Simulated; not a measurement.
# Predicting a coupling of FeBiO3 from a short series in U

One exchange coupling of FeBiO3 was computed for several values of U. Fit a simple law to all rows but one, and predict the row left out.

Method: LDA with U = 4.5 eV on Fe d; plane-wave spin-polarised DFT, collinear, default PAW files, exchange couplings from one run's states.

## 1. Set-up

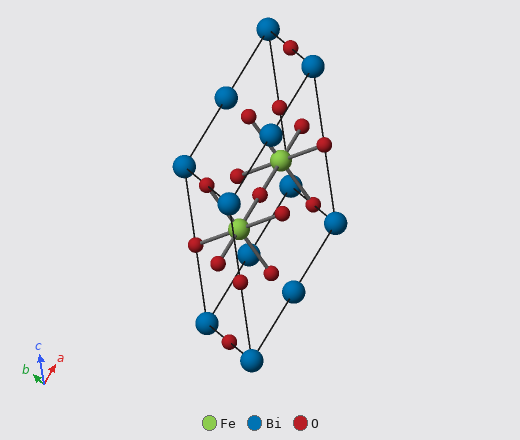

The starting structure, seen slightly off an axis (iron green, bismuth blue, oxygen red). Some periodic images of atoms are drawn too.

As a file:

```cif
data_structure
_symmetry_space_group_name_H-M 'P 1'
_symmetry_Int_Tables_number 1
_cell_length_a 7.9040
_cell_length_b 5.6084
_cell_length_c 5.6084
_cell_angle_alpha 59.540
_cell_angle_beta 44.800
_cell_angle_gamma 44.800
_cell_volume 123.44
loop_
_atom_site_label
_atom_site_type_symbol
_atom_site_fract_x
_atom_site_fract_y
_atom_site_fract_z
_atom_site_occupancy
Fe1 Fe 0.75000 0.50000 0.50000 1
Fe2 Fe 0.25000 0.50000 0.50000 1
Bi3 Bi 0.00000 0.00000 0.00000 1
Bi4 Bi 0.50000 0.00000 0.00000 1
O5 O 0.50000 0.50000 0.50000 1
O6 O 0.00000 0.50000 0.50000 1
O7 O 0.00000 0.00000 0.50000 1
O8 O 0.50000 0.00000 0.50000 1
O9 O 0.00000 0.50000 0.00000 1
O10 O 0.50000 0.50000 0.00000 1
```

## 2. The reference run

File input.yaml:

```yaml
crystal:
  lattice:
    - [5.5694287956, 3.2155112144, 4.5951242118]
    - [0.0, 3.2155112144, 4.5951242118]
    - [2.7847143978, -1.6077556071, 4.5951242118]
  atoms:
    - { symbol: Fe, position: [0.75, 0.5, 0.5], spin: 3.8 }
    - { symbol: Fe, position: [0.25, 0.5, 0.5], spin: -3.8 }
    - { symbol: Bi, position: [0.0, 0.0, 0.0] }
    - { symbol: Bi, position: [0.5, 0.0, 0.0] }
    - { symbol: O, position: [0.5, 0.5, 0.5] }
    - { symbol: O, position: [0.0, 0.5, 0.5] }
    - { symbol: O, position: [0.0, 0.0, 0.5] }
    - { symbol: O, position: [0.5, 0.0, 0.5] }
    - { symbol: O, position: [0.0, 0.5, 0.0] }
    - { symbol: O, position: [0.5, 0.5, 0.0] }
magnetization:
  spin_polarized: true
kpoints:
  mp_grid: { grid: [4, 8, 8] }
  band_path:
    path:
      - [0.0, 0.0, 0.0]
      - [0.5, 0.5, 0.5]
      - [0.5, 0.2482787184, 0.7517212816]
      - [0.0034425633, -0.2482787184, 0.5]
      - [0.5, 0.0, 0.5]
      - [0.0, 0.0, 0.0]
      - [0.0, -0.3741393592, 0.3741393592]
    npoints: 11
hamiltonian:
  xc: lda
  hubbard:
    sites: [{ species: Fe, l: d, u_eff: 4.5, starting_ns: occupation_matrices }]
    projectors: ortho-atomic
scf:
  occupations: { method: fermi_dirac, width: 0.05 }
  lower_state_search: "off"
output:
  write_bands: true
  eigenstates:
    nscf_kmesh: { grid: [4, 8, 8] }
    top_band: c98
    exchange_couplings: { magnetic: [{ species: Fe }] }
checkpoint:
  read: ground.run
```

Launch:

```console
> dft run input.yaml --threads 4 --pin off --max-ram 8192MiB --backend cpu --events-out ev --progress --plain --runs-dir out
```

Numbers of over 12 decimals in the logs are rounded to 6 here.

Output:

```text
[...]
k-point 1 ↑: bands = [... 45 lower, 10.4411, 10.4543, 10.5693, 10.6018, 13.4964, 13.5177, 13.5211, 15.0766, ... 11 higher]
  k-point 2 ↑: bands = [... 45 lower, 10.0505, 10.0589, 10.6118, 10.8201, 13.4818, 13.6201, 13.6266, 13.7735, ... 11 higher]
  k-point 34 ↓: bands = [... 45 lower, 10.0043, 10.0075, 11.3167, 11.3167, 12.3367, 12.6202, 13.6744, 13.6744, ... 11 higher]
Occupation matrices written to <dir>
[key lines of the parts left out:]
SCF converged after 11 iterations
Magnetization: -0.0000 μB (49.0000 up, 49.0000 down)
Free energy (F): -36333.896105 eV
Fermi energy:    11.567840 eV
```

Wall time 7.7 min (4 threads of Arm Neoverse V1, shared host); peak memory 2.3 GiB; 30 min of CPU time.

The state is antiferromagnetic, the couplings are taken by the formula for constrained moments, and E = −Σ J_ij e_i·e_j over ordered pairs of unit vectors. The series follows the Fe–Fe pairs at 3.95 Å that are the strongest in this run. The other runs read the same saved state with another U_eff and converge it again.

## 3. The series

| U (eV) | J (meV) | mean-field temperature (K) | largest moment (μB) | cheapest rotation on the mesh | gap |
| --- | --- | --- | --- | --- | --- |
| 2.25 | -21.02 | 1012 | 3.66 | not negative | none |
| 3.38 | -20.19 | 992 | 3.72 | not negative | open |
| 4.5 | -19.43 | 963 | 3.77 | not negative | open |
| 5.62 | ? | ? | ? | ? | ? |
| 6.75 | -18 | 893 | 3.85 | not negative | open |

The cheapest rotation is the lowest energy of a small turn of the moments; a negative one marks a state that is not the lowest by its couplings. Wanted: J at U = 5.62 eV.

## 4. The fit

As a first guess: antiferromagnetic exchange by virtual hops, direct or through an anion, goes as t²/(U + Δ) in its simplest form, with a hopping t and an offset Δ that U does not change. Then 1/|J| is a straight line in U: 1/|J| = a + b U.

| x = U | y = 1/\|J\| | x − x̄ | y − ȳ | fit |
| --- | --- | --- | --- | --- |
| 2.25 | 0.04757 | -1.97 | -0.00346 | 0.04753 |
| 3.38 | 0.04953 | -0.840 | -0.00150 | 0.04954 |
| 4.5 | 0.05147 | 0.280 | 4.4e-4 | 0.05153 |
| 6.75 | 0.05556 | 2.53 | 0.00452 | 0.05552 |

With x̄ = 4.22 and ȳ = 0.05103, least squares gives b = Σ(x − x̄)(y − ȳ)/Σ(x − x̄)² = 0.001775 and a = ȳ − b x̄ = 0.04354. At x = 5.62 the line gives y = 0.05352, so J = -18.7 meV.

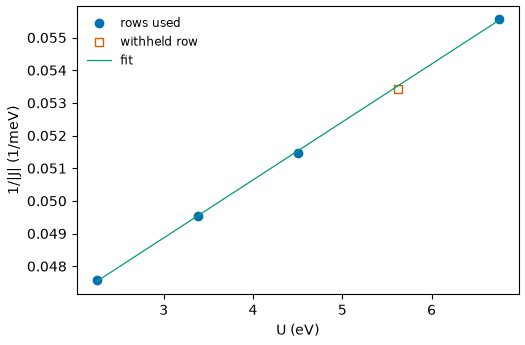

The straight-line fit, with the withheld run beside it.

## 5. Summary of results

```yaml
j_predicted_by_the_fit: -18.7 meV
j_of_the_withheld_run: -18.7 meV
mean_field_temperature_of_the_withheld_run: 929 K
largest_moment_of_the_withheld_run: 3.81 μB
its_cheapest_rotation_and_gap: not negative, open
```

The fit predicts -18.7 meV, and the withheld run gave -18.7 meV: a miss of under 1 %. The line holds the rows used within 1 % of J. The ratio a/b = 25 eV is the offset Δ of this form, an effective number.

**Limits.** Temperatures are mean-field values for classical spins, which lie above the model's own transition. Against total energies, these couplings put the other orders at 80 meV («antiferro q=(0,1/2,1/2) +−», self-consistent 101), 160 meV («antiferro q=(0,0,1/2) +−», self-consistent 212) and 237 meV («ferro +», self-consistent 352) a magnetic atom above «antiferro q=(1/2,1/2,1/2) +−» (free energies at a smearing of 0.05 eV; pairs out to 11.9 Å, the last 1 Å of which moves the sums by up to 0.60 meV; q in fractions of the reciprocal vectors of the smallest cell). The cell is a database entry; whether it is the phase that this substance takes at low temperature was not checked, so the results belong to this structure alone. The program's own search for lower states was off in the run that this rests on.

[Logs and program files are shortened in this print: banners, set-up blocks, solver, clock and traceback lines can be left out without a mark of their own.]

[Logs are printed without paths, hosts, clocks, repeated set-up lines and the standing remarks that a program may print on its own settings, such as how far it seeks lower states.]

[Hosts, paths, dates, database ids (printed as entryN), source tags and the programs' standing remarks are cut or masked in the printed files.]

[Where a cell is said to come from a database of computed structures, the database is the Materials Project.]
